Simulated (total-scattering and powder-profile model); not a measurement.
# NiP₂O₆: the same G(r) from short and from long data

NiP₂O₆, monoclinic, space group C2/c (No. 15), a = 11.606 Å, b = 8.198 Å, c = 9.841 Å and β = 118.5° (computed by DFT). G(r) was computed from the structure for X-rays, with the data cut at Q = 12 and 20 Å⁻¹.

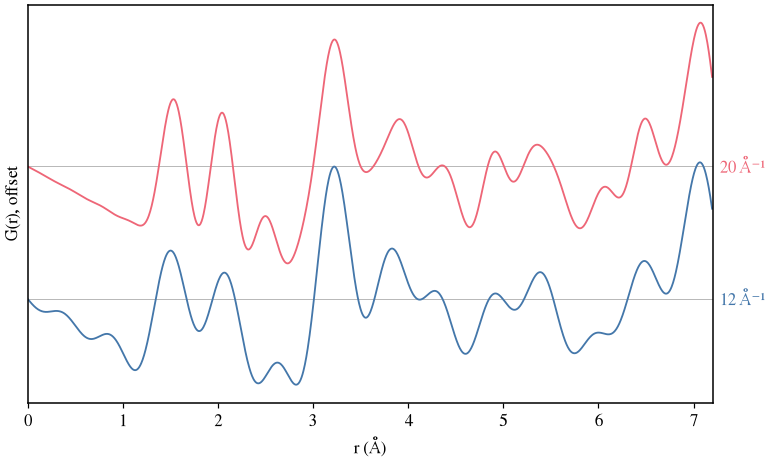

Two distances can be told apart only if they differ by about π/Q_max, which is 0.26 Å at 12 Å⁻¹ and 0.16 Å at 20 Å⁻¹. Thermal motion sets another limit: the pairs at the first distance alone give a peak about 0.26 Å wide, however far the data go. The cut also leaves ripples around every peak, with a period of about 2π/Q_max, 0.52 Å in the lowest curve. They are no distances, though they look like small peaks. Whether NiP₂O₆ takes this structure at room conditions isn't tested here.
